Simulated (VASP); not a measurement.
# Electron bands of Fe₂B by spin

Fe₂B, tetragonal, space group I4/mcm (No. 140), with a = 5.063 Å and c = 4.249 Å. Computed with SCAN in VASP (7 × 7 × 7 k-points). The cell of 6 atoms carries a moment of 9.28 μB. Zero is the Fermi level, the same for both spins.

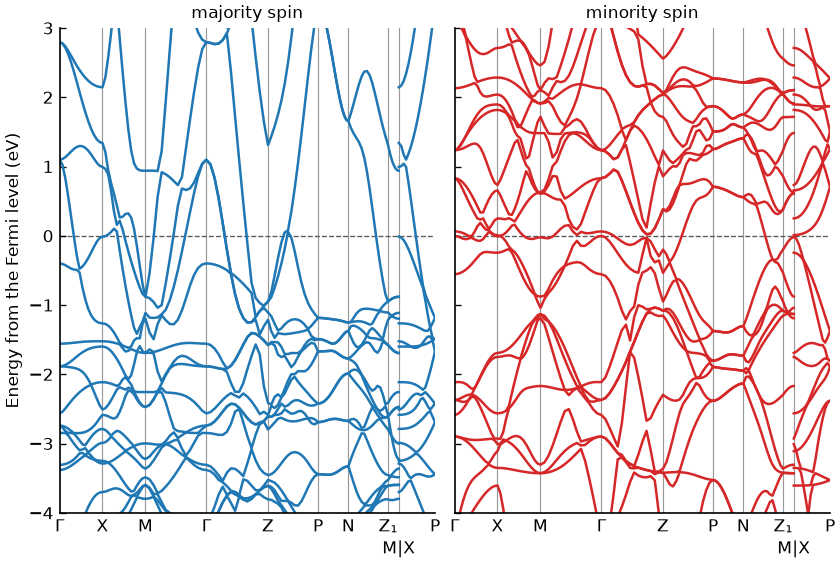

Three majority bands cross the Fermi level. Two minority bands cross the Fermi level. The bands are those of this one magnetic state; whether another order of the moments lies lower isn't tested here.

Run time: 5 min on 8 MPI ranks of AMD EPYC 7R43 (Zen 3), shared host (VASP, SCF and bands, SCAN, spin-polarised, Fe2B, 6 atoms, k-mesh 7×7×7, cutoff 420 eV).
